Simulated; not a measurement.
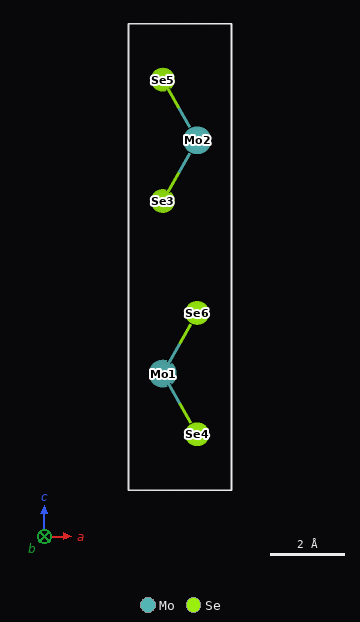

The structure (ball-and-stick view of the cell of the calculation, along the b axis; atoms are numbered from 1 in the order of the input). An atom can appear more than once, as a periodic image. Near neighbours in the periodic cell (some may lie outside the picture): Mo has 6 Se at 2.50 Å; Se has 3 Mo at 2.50 Å.

Phonon calculation, with input and output: MoSe₂

MoSe₂ (6 atoms in the cell), computed with DFT, LDA, plane waves, PAW, no spin polarisation.

The structure derives from an entry of the Crystallography Open Database. It belongs to a series of runs on one base structure; here: displacement of 0.03 Å, PAW files. Figures and captions count atoms from 1; the log counts them from 0 in places.

Input:
```yaml
crystal:
  lattice:
    - [3.2484086601, 0.0, 0.0]
    - [-1.62420433005, 2.81320442152, 0.0]
    - [0.0, 0.0, 12.74192931116]
  atoms:
    - { symbol: Mo, position: [0.333333333333, 0.666666666667, 0.25] }
    - { symbol: Mo, position: [0.666666666667, 0.333333333333, 0.75] }
    - { symbol: Se, position: [0.333333333333, 0.666666666667, 0.619924630515] }
    - { symbol: Se, position: [0.666666666667, 0.333333333333, 0.119924630515] }
    - { symbol: Se, position: [0.333333333333, 0.666666666667, 0.880075369485] }
    - { symbol: Se, position: [0.666666666667, 0.333333333333, 0.380075369485] }
kpoints:
  mp_grid: { grid: [6, 6, 2] }
scf:
  occupations: { method: fixed }
hamiltonian:
  xc: lda
  pseudopotentials: { kind: paw }
phonons:
  supercell: [1, 1, 1]
  amplitude: 0.03
```

Run on 2 threads of Arm Neoverse V2, 24 GiB of memory available, shared host.

Launched with:
```bash
dft run input.yaml --threads 2 --pin off --max-ram 6144MiB --backend cpu --events-out ev --progress --plain --runs-dir out
```

Output:
```
Engine: dft, aarch64-unknown-linux-gnu
Pseudopotentials: kind: paw
Pseudopotential: Mo, paw, valence charge 14, recommended cutoff 420 eV (normal), Mo.paw
Pseudopotential: Se, paw, valence charge 16, recommended cutoff 420 eV (normal), Se.paw
Functional definition: SPW92
  exchange = slater_x
  correlation = pw_c
Crystal: 6 atoms, lattice volume = 116.441 Å³
Basis set: ecut = 420 eV, 2299 PW (Γ)
Bands: 56, of which v1, the nominal top of the filled ones, is band 46 counted from 1 (45 counted from 0)
Symmetry: 24 space group operations
k-points: 14 of 72
Non-local potential: Mo, projectors of the file, l = 0: 3, l = 1: 2, l = 2: 2, l = 3: 1
Non-local potential: Se, projectors of the file, l = 0: 2, l = 1: 2, l = 2: 3, l = 3: 1
PAW form: soft (Blöchl's): semilocal exchange-correlation on the pseudo side does not see the compensation charge
PAW frozen core: Mo, regenerated for the run's functional, and the local potential with it (the file was generated under x = pbe(κ = 0.804, μ = 0.2195149727645171), c = pbe(β = 0.06672455060314922))
PAW frozen core: Se, regenerated for the run's functional, and the local potential with it (the file was generated under x = pbe(κ = 0.804, μ = 0.2195149727645171), c = pbe(β = 0.06672455060314922))
PAW one-centre angular grid: Mo, 590 points (default); XC on 64 Gauss nodes
PAW one-centre angular grid: Se, 590 points (default); XC on 64 Gauss nodes
Initial density: superposition of atomic densities (neutral atoms: chi_scale 0, normalization atom), corrected by the library's trained network
Initial wavefunctions: pseudopotential atomic-orbital guess
Functional: x = slater, c = lda
SCF iter   1: F=—  HF=-31223.127871 eV  |F-HF|=—  |Δ(HF+E_count)|=         —  Δρ=7.80e-3  dr2=4.90e-2  ethr=1.77e-3  ⟨swp⟩=4.9  Hψ=2391  notcnv=0  defer=88
preconditioner: auto → Resta (q_TF=auto, 2.623 Å⁻¹)  ε∞=6.5  [insulator: Δε(μ)=0.755 eV  Ē_g=8.804 eV  n_scr=40 (ndim 8)  ℏωp=20.6 eV  f_vac=0.036  ε∞_Penn≈6.5]
SCF iter   2: F=—  HF=-31223.125876 eV  |F-HF|=—  |Δ(HF+E_count)|=   2.00e-3  Δρ=3.92e-3  dr2=9.60e-3  ethr=5.32e-5  ⟨swp⟩=2.0  Hψ=1106  notcnv=0  defer=110
SCF iter   3: F=—  HF=-31223.125670 eV  |F-HF|=—  |Δ(HF+E_count)|=   2.06e-4  Δρ=2.14e-3  dr2=2.48e-3  ethr=1.04e-5  ⟨swp⟩=2.4  Hψ=994  notcnv=0  defer=110
SCF iter   4: F=—  HF=-31223.125721 eV  |F-HF|=—  |Δ(HF+E_count)|=   5.04e-5  Δρ=2.77e-4  dr2=5.34e-5  ethr=2.70e-6  ⟨swp⟩=2.0  Hψ=983  notcnv=0  defer=75
SCF iter   5: F=—  HF=-31223.125727 eV  |F-HF|=—  |Δ(HF+E_count)|=   6.52e-6  Δρ=1.05e-4  dr2=1.39e-5  ethr=5.81e-8  ⟨swp⟩=2.0  Hψ=1283  notcnv=0  defer=32
SCF iter   6: F=—  HF=-31223.125722 eV  |F-HF|=—  |Δ(HF+E_count)|=   5.33e-6  Δρ=1.88e-5  dr2=7.02e-7  ethr=1.51e-8  ⟨swp⟩=3.0  Hψ=1458  notcnv=0  defer=30
SCF iter   7: F=—  HF=-31223.125724 eV  |F-HF|=—  |Δ(HF+E_count)|=   1.70e-6  Δρ=5.26e-6  dr2=6.41e-8  ethr=7.63e-10  ⟨swp⟩=2.0  Hψ=914  notcnv=0  defer=30
SCF iter   8: F=—  HF=-31223.125724 eV  |F-HF|=—  |Δ(HF+E_count)|=   7.56e-9  Δρ=1.02e-6  dr2=1.45e-9  ethr=6.97e-11  ⟨swp⟩=2.0  Hψ=964  notcnv=0  defer=30
SCF iter   9: F=-31223.125724 eV  HF=-31223.125724 eV  |F-HF|=1.46e-11  |Δ(HF+E_count)|=  1.96e-10  Δρ=2.16e-7  dr2=7.36e-11  ethr=1.09e-12  ⟨swp⟩=10.6  Hψ=3136  notcnv=0
SCF 1 converged in 9 iterations: F = -31223.125724 eV  dr2 = 7.36e-11
  greatest PAW one-centre occupation: 1.000 electrons in one spin orbital (limit 2), on the Se atom at site 5 (counted from 0), in its partial waves of l = 2
Symmetry: 1 space group operations
k-points: 40 of 72 (time reversal used)
Initial density: handed on by an earlier stage of this run
Initial wavefunctions: those handed on with the density
iter 1 solved again at ethr=8.37e-6 eV; its pass at ethr=3.10e-3 eV (dr2=7.70e-3 eV) is discarded
SCF iter   1: F=—  HF=-31223.117044 eV  |F-HF|=—  |Δ(HF+E_count)|=         —  Δρ=1.82e-3  dr2=7.86e-3  ethr=8.37e-6  ⟨swp⟩=1.6  Hψ=8270  notcnv=0  defer=270
preconditioner: auto → Resta (q_TF=auto, 2.623 Å⁻¹)  ε∞=6.5  [insulator: Δε(μ)=0.748 eV  Ē_g=8.779 eV  n_scr=40 (ndim 8)  ℏωp=20.6 eV  f_vac=0.027  ε∞_Penn≈6.5]
SCF iter   2: F=—  HF=-31223.116183 eV  |F-HF|=—  |Δ(HF+E_count)|=   8.61e-4  Δρ=9.18e-4  dr2=6.95e-4  ethr=8.37e-6  ⟨swp⟩=2.0  Hψ=2433  notcnv=0  defer=320
SCF iter   3: F=—  HF=-31223.116066 eV  |F-HF|=—  |Δ(HF+E_count)|=   1.17e-4  Δρ=4.92e-4  dr2=1.72e-4  ethr=7.56e-7  ⟨swp⟩=2.5  Hψ=3288  notcnv=0  defer=141
SCF iter   4: F=—  HF=-31223.116033 eV  |F-HF|=—  |Δ(HF+E_count)|=   3.36e-5  Δρ=6.97e-5  dr2=7.63e-6  ethr=1.87e-7  ⟨swp⟩=2.4  Hψ=3301  notcnv=0  defer=88
SCF iter   5: F=—  HF=-31223.116037 eV  |F-HF|=—  |Δ(HF+E_count)|=   4.22e-6  Δρ=3.20e-5  dr2=1.97e-6  ethr=8.29e-9  ⟨swp⟩=2.0  Hψ=3924  notcnv=0  defer=88
SCF iter   6: F=—  HF=-31223.116037 eV  |F-HF|=—  |Δ(HF+E_count)|=   1.51e-7  Δρ=1.36e-5  dr2=3.30e-7  ethr=2.14e-9  ⟨swp⟩=2.0  Hψ=2580  notcnv=0  defer=88
SCF iter   7: F=—  HF=-31223.116037 eV  |F-HF|=—  |Δ(HF+E_count)|=   3.28e-8  Δρ=4.74e-6  dr2=2.76e-8  ethr=3.59e-10  ⟨swp⟩=2.9  Hψ=3902  notcnv=0  defer=88
SCF iter   8: F=—  HF=-31223.116037 eV  |F-HF|=—  |Δ(HF+E_count)|=   3.06e-9  Δρ=1.74e-6  dr2=6.18e-9  ethr=3.01e-11  ⟨swp⟩=2.0  Hψ=3823  notcnv=0  defer=88
SCF iter   9: F=—  HF=-31223.116037 eV  |F-HF|=—  |Δ(HF+E_count)|=  2.66e-10  Δρ=8.45e-7  dr2=1.40e-9  ethr=6.71e-12  ⟨swp⟩=2.0  Hψ=3852  notcnv=0  defer=88
SCF iter  10: F=—  HF=-31223.116037 eV  |F-HF|=—  |Δ(HF+E_count)|=  1.49e-10  Δρ=4.42e-7  dr2=4.83e-10  ethr=1.52e-12  ⟨swp⟩=2.0  Hψ=2668  notcnv=0  defer=88
SCF iter  11: F=-31223.116037 eV  HF=-31223.116037 eV  |F-HF|=7.28e-12  |Δ(HF+E_count)|=  4.37e-11  Δρ=1.36e-7  dr2=2.10e-11  ethr=1.00e-12  ⟨swp⟩=3.1  Hψ=8307  notcnv=0
SCF 2 converged in 11 iterations: F = -31223.116037 eV  dr2 = 2.10e-11
Symmetry: 2 space group operations
k-points: 26 of 72 (time reversal used)
iter 1 solved again at ethr=1.26e-6 eV; its pass at ethr=3.10e-3 eV (dr2=1.16e-3 eV) is discarded
SCF iter   1: F=—  HF=-31223.120773 eV  |F-HF|=—  |Δ(HF+E_count)|=         —  Δρ=9.58e-4  dr2=1.11e-3  ethr=1.26e-6  ⟨swp⟩=2.0  Hψ=6248  notcnv=0  defer=178
preconditioner: auto → Resta (q_TF=auto, 2.623 Å⁻¹)  ε∞=6.5  [insulator: Δε(μ)=0.758 eV  Ē_g=8.794 eV  n_scr=40 (ndim 8)  ℏωp=20.6 eV  f_vac=0.028  ε∞_Penn≈6.5]
SCF iter   2: F=—  HF=-31223.120566 eV  |F-HF|=—  |Δ(HF+E_count)|=   2.07e-4  Δρ=5.16e-4  dr2=2.47e-4  ethr=1.21e-6  ⟨swp⟩=2.0  Hψ=1558  notcnv=0  defer=166
SCF iter   3: F=—  HF=-31223.120516 eV  |F-HF|=—  |Δ(HF+E_count)|=   5.02e-5  Δρ=2.07e-4  dr2=5.50e-5  ethr=2.68e-7  ⟨swp⟩=2.1  Hψ=1860  notcnv=0  defer=128
SCF iter   4: F=—  HF=-31223.120508 eV  |F-HF|=—  |Δ(HF+E_count)|=   8.20e-6  Δρ=5.49e-5  dr2=7.76e-6  ethr=5.98e-8  ⟨swp⟩=2.0  Hψ=2212  notcnv=0  defer=63
SCF iter   5: F=—  HF=-31223.120511 eV  |F-HF|=—  |Δ(HF+E_count)|=   2.70e-6  Δρ=3.43e-5  dr2=3.53e-6  ethr=8.44e-9  ⟨swp⟩=2.0  Hψ=2501  notcnv=0  defer=57
SCF iter   6: F=—  HF=-31223.120510 eV  |F-HF|=—  |Δ(HF+E_count)|=   5.21e-7  Δρ=8.68e-6  dr2=2.17e-7  ethr=3.84e-9  ⟨swp⟩=2.0  Hψ=1497  notcnv=0  defer=57
SCF iter   7: F=—  HF=-31223.120510 eV  |F-HF|=—  |Δ(HF+E_count)|=   6.89e-8  Δρ=4.01e-6  dr2=4.53e-8  ethr=2.36e-10  ⟨swp⟩=2.0  Hψ=2533  notcnv=0  defer=57
SCF iter   8: F=—  HF=-31223.120510 eV  |F-HF|=—  |Δ(HF+E_count)|=   8.71e-9  Δρ=2.30e-6  dr2=1.58e-8  ethr=4.92e-11  ⟨swp⟩=2.0  Hψ=1758  notcnv=0  defer=57
SCF iter   9: F=—  HF=-31223.120510 eV  |F-HF|=—  |Δ(HF+E_count)|=   2.38e-9  Δρ=6.73e-7  dr2=9.22e-10  ethr=1.72e-11  ⟨swp⟩=2.0  Hψ=1626  notcnv=0  defer=57
SCF iter  10: F=—  HF=-31223.120510 eV  |F-HF|=—  |Δ(HF+E_count)|=  2.18e-11  Δρ=2.66e-7  dr2=1.34e-10  ethr=1.00e-12  ⟨swp⟩=2.1  Hψ=2112  notcnv=0  defer=57
SCF iter  11: F=-31223.120510 eV  HF=-31223.120510 eV  |F-HF|=5.09e-11  |Δ(HF+E_count)|=  3.27e-11  Δρ=1.23e-7  dr2=4.40e-11  ethr=1.00e-12  ⟨swp⟩=4.1  Hψ=5090  notcnv=0
SCF 3 converged in 11 iterations: F = -31223.120510 eV  dr2 = 4.40e-11
  greatest PAW one-centre occupation: 1.000 electrons in one spin orbital (limit 2), on the Se atom at site 2 (counted from 0), in its partial waves of l = 2
iter 1 solved again at ethr=7.28e-9 eV; its pass at ethr=3.10e-3 eV (dr2=6.70e-6 eV) is discarded
SCF iter   1: F=—  HF=-31223.120916 eV  |F-HF|=—  |Δ(HF+E_count)|=         —  Δρ=1.00e-4  dr2=4.99e-6  ethr=7.28e-9  ⟨swp⟩=3.0  Hψ=6116  notcnv=0  defer=137
preconditioner: auto → Resta (q_TF=auto, 2.623 Å⁻¹)  ε∞=6.5  [insulator: Δε(μ)=0.752 eV  Ē_g=8.764 eV  n_scr=40 (ndim 8)  ℏωp=20.6 eV  f_vac=0.027  ε∞_Penn≈6.5]
SCF iter   2: F=—  HF=-31223.120916 eV  |F-HF|=—  |Δ(HF+E_count)|=   7.80e-7  Δρ=5.15e-5  dr2=1.27e-6  ethr=5.42e-9  ⟨swp⟩=2.0  Hψ=1549  notcnv=0  defer=136
SCF iter   3: F=—  HF=-31223.120916 eV  |F-HF|=—  |Δ(HF+E_count)|=   1.61e-7  Δρ=2.19e-5  dr2=3.01e-7  ethr=1.38e-9  ⟨swp⟩=2.0  Hψ=1791  notcnv=0  defer=136
SCF iter   4: F=—  HF=-31223.120916 eV  |F-HF|=—  |Δ(HF+E_count)|=   3.22e-8  Δρ=3.25e-6  dr2=2.66e-8  ethr=3.27e-10  ⟨swp⟩=2.0  Hψ=1848  notcnv=0  defer=136
SCF iter   5: F=—  HF=-31223.120916 eV  |F-HF|=—  |Δ(HF+E_count)|=   3.66e-9  Δρ=1.57e-6  dr2=4.69e-9  ethr=2.89e-11  ⟨swp⟩=2.0  Hψ=2440  notcnv=0  defer=136
SCF iter   6: F=—  HF=-31223.120916 eV  |F-HF|=—  |Δ(HF+E_count)|=  2.44e-10  Δρ=5.44e-7  dr2=6.22e-10  ethr=5.09e-12  ⟨swp⟩=2.0  Hψ=1522  notcnv=0  defer=136
SCF iter   7: F=—  HF=-31223.120916 eV  |F-HF|=—  |Δ(HF+E_count)|=  1.46e-10  Δρ=2.18e-7  dr2=1.06e-10  ethr=1.00e-12  ⟨swp⟩=2.0  Hψ=2445  notcnv=0  defer=136
SCF iter   8: F=-31223.120916 eV  HF=-31223.120916 eV  |F-HF|=5.82e-11  |Δ(HF+E_count)|=  7.28e-12  Δρ=1.61e-7  dr2=7.95e-11  ethr=1.00e-12  ⟨swp⟩=4.0  Hψ=5012  notcnv=0
SCF 4 converged in 8 iterations: F = -31223.120916 eV  dr2 = 7.95e-11
  greatest PAW one-centre occupation: 1.000 electrons in one spin orbital (limit 2), on the Se atom at site 4 (counted from 0), in its partial waves of l = 2
SCF converged after 9 iterations
Free energy (F): -31223.125724 eV
Harris-Foulkes:  -31223.125724 eV  (|F-HF|=1.46e-11)
Internal energy: -31223.125724 eV  (E = F + TS)
E sigma→0 (E₀):  -31223.125724 eV
Fermi energy:    12.839866 eV
--- Per-component energies (eV) ---
  E_band       = -1600.340411
  E_kinetic    = 1367.136157
  E_local      = -11548.727505  (includes V_loc(G=0)·N_el)
  E_nonlocal   = -2059.146865
  E_hartree    = 5469.775886
  E_xc         = -783.635245
  E_vxc        = -857.016742  (∫ρ·V_xc dr)
  E_paw        = -13487.482076  (= ΣΔE_a)
  E_vpaw       = 557.865040  (= ΣTr[D̂ρ^β])
  E_aug_tail   = -0.002414  (compensation charges beyond the density's cutoff)
  E_ewald      = -10190.858743
  E_core_change = 9.815082  (= ΣΔE_core)
  E_smearing   = -0.000000  (= −TS)
  E_closure    = -0.000000  (closes the sum)
  Σ components = -31223.125724   (vs F -31223.125724, Δ=0.00e0)
--- Forces (eV/Å), atoms counted from 1 ---
  atom   1  Mo    -0.00000000    -0.00000000     0.00000000
  atom   2  Mo     0.00000000     0.00000000     0.00000000
  atom   3  Se     0.00000000     0.00000000    -0.00190798
  atom   4  Se    -0.00000000    -0.00000000    -0.00190798
  atom   5  Se     0.00000000     0.00000000     0.00190798
  atom   6  Se    -0.00000000    -0.00000000     0.00190798
  max |Σ_I F_I| component: 6.94e-18 eV/Å
--- Band table (eV; the first three rows and the last of 14) ---
  k-point 0: bands = ["-48.1887", "-48.1887", "-35.1153", "-35.1153", "-35.1153", "-35.1153", "-35.1149", "-35.1149", "-35.1148", "-35.1148", "-35.0807", "-35.0807", "-35.0804", "-35.0804", "-35.0797", "-35.0797", "-35.0793", "-35.0793", "-35.0672", "-35.0669", "-35.0649", "-35.0645", "-22.4469", "-22.4468", "-22.2031", "-22.2031", "-22.2031", "-22.2031", "-2.2678", "-1.9239", "-1.2978", "-0.7807", "6.1138", "7.3879", "9.2146", "10.2367", "10.2367", "10.2544", "10.2544", "11.2640", "11.2640", "11.3184", "11.3184", "11.5779", "12.0942", "12.8399", "15.3964", "15.3964", "15.4750", "15.4750", "15.5778", "15.5778", "15.8148", "15.8148", "18.2254", "18.7158"]
  k-point 1: bands = ["-48.1887", "-48.1887", "-35.1153", "-35.1153", "-35.1153", "-35.1153", "-35.1149", "-35.1149", "-35.1149", "-35.1149", "-35.0806", "-35.0806", "-35.0806", "-35.0806", "-35.0795", "-35.0795", "-35.0795", "-35.0795", "-35.0671", "-35.0671", "-35.0647", "-35.0647", "-22.4469", "-22.4469", "-22.2031", "-22.2031", "-22.2031", "-22.2031", "-2.1335", "-2.1335", "-1.0043", "-1.0043", "6.6158", "6.6158", "10.2454", "10.2454", "10.2454", "10.2454", "10.3326", "10.3326", "11.2913", "11.2913", "11.2913", "11.2913", "12.6568", "12.6568", "15.4153", "15.4153", "15.4153", "15.4153", "15.7162", "15.7162", "15.7162", "15.7162", "18.5073", "18.5073"]
  k-point 2: bands = ["-48.1815", "-48.1815", "-35.1151", "-35.1150", "-35.1150", "-35.1150", "-35.1140", "-35.1140", "-35.1136", "-35.1136", "-35.0810", "-35.0809", "-35.0805", "-35.0805", "-35.0803", "-35.0800", "-35.0798", "-35.0794", "-35.0666", "-35.0663", "-35.0642", "-35.0639", "-22.4293", "-22.4293", "-22.2821", "-22.2821", "-22.2210", "-22.2209", "-1.8682", "-1.5354", "-1.0584", "-0.5927", "6.5773", "7.8261", "8.8051", "9.3149", "9.4031", "10.0520", "10.6142", "10.6616", "10.6909", "10.7685", "11.1435", "11.6334", "12.0723", "12.1591", "14.4259", "14.7969", "15.0179", "15.0251", "15.2030", "15.3293", "15.8052", "16.0473", "19.6899", "20.2429"]
  k-point 13: bands = ["-48.1562", "-48.1562", "-35.1130", "-35.1130", "-35.1120", "-35.1120", "-35.1118", "-35.1118", "-35.1115", "-35.1115", "-35.0825", "-35.0825", "-35.0816", "-35.0816", "-35.0808", "-35.0808", "-35.0801", "-35.0801", "-35.0644", "-35.0644", "-35.0618", "-35.0618", "-22.4381", "-22.4381", "-22.3982", "-22.3982", "-22.3674", "-22.3674", "0.1306", "0.1306", "0.1711", "0.1711", "7.1043", "7.1043", "7.6307", "7.6307", "8.2615", "8.2615", "8.6172", "8.6172", "9.6268", "9.6268", "10.1881", "10.1881", "12.3729", "12.3729", "14.0388", "14.0388", "14.9010", "14.9010", "15.6463", "15.6463", "16.8804", "16.8804", "19.1971", "19.1971"]
--- Phonons: 3 displaced members + reference (amplitude 0.03 Å, Σ member SCF iterations 30) ---
  symmetry images taken by loose's conditions (phonons.symmetry_images: auto; settled by the asymmetry read); asymmetry of the core-correction force 1.3e-8 eV/Å at the most on a site, 6.6e-8 eV/Å summed over every site of the supercell
  ASR residual: 1.243e-2 → 0.000e0 eV/Å²; symmetrization residual: 6.201e-3 eV/Å²
  largest component of a force at the reference: 1.9e-3 eV/Å
  ASR residual per site (eV/Å²): 1.24e-2 1.24e-2 6.22e-3 6.22e-3 6.22e-3 6.22e-3
  Γ frequencies (cm⁻¹): 0.00 0.00 0.00 28.59 28.59 44.46 169.54 169.54 171.31 171.31 243.77 246.92 289.11 289.11 289.25 289.25 353.07 356.65
  density of states and harmonic sums: on the 22×22×5 q-mesh, interpolated from the force constants of a 1×1×1 supercell (no non-analytic term)
  largest difference from the sums on the solved wave vectors: F 1.41e-1 eV, S 4.00e-4 and C_V 2.58e-4 eV/K
  zero-point energy: 0.227028 eV/cell   skipped modes (ω ≤ 0): 3   left out of the sums: 6.89e-5 of the cell's modes: C_V's classical limit lies that fraction below 3 k_B per atom; for a crystal, a wire or a layer, F and S can be off by more, and a phonons.interpolated_qmesh denser along its periods is the remedy for the sampling
```

Key numbers:

| quantity | value |
| --- | --- |
| outcome | converged |
| space group (tolerance 0.01 Å) | P6₃/mmc (194) |
| electrons treated | 92 |
| free energy | −31223.1257 eV |
| Fermi energy | 12.840 eV |
| gap on the k-point mesh | 0.76 eV |
| largest force (length of the vector) | 0.002 eV/Å |
| wall time | 30 s (CPU time 58 s) |
| peak memory | 0.48 GiB |

Notes:

Settings chosen away from the usual ones: displacement of 0.03 A, PAW files.
